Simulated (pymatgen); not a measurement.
# What a change of the lattice constants does to the lines of NaHO

NaHO, monoclinic, space group Cm (No. 8), a = 11.390 Å, b = 3.585 Å, c = 3.352 Å and β = 99.6° (computed by DFT). Kinematic patterns for Cu Kα radiation (1.5418 Å), computed for this cell and for copies with all axes scaled by +0.5 % and +1.0 %.

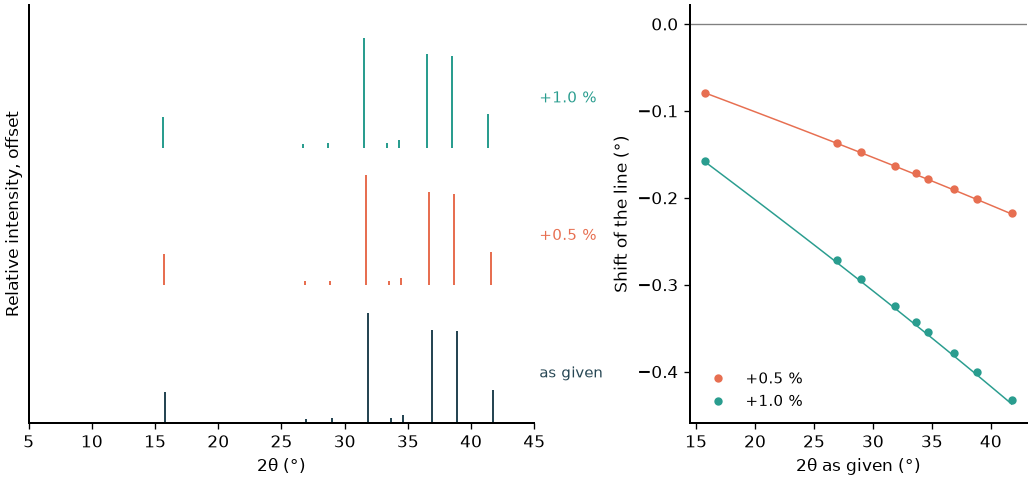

When every axis grows by 1.0 %, (200) at 15.78° moves by −0.16° and (311̄) at 41.77° by −0.43°. Differentiating Bragg's law gives Δ(2θ) = −2 tan θ · Δd/d (the curves on the right), so the same strain shifts lines at high angles most. That's why lattice constants are best taken from them. The structure is taken as given: this run doesn't tell whether it is the form that the compound takes at room conditions.

Measured cost of the runs behind these results (pymatgen, X-ray powder pattern, NaHO): 3 runs, 1.2 s each, on 1 thread of Arm Neoverse V2, shared host.
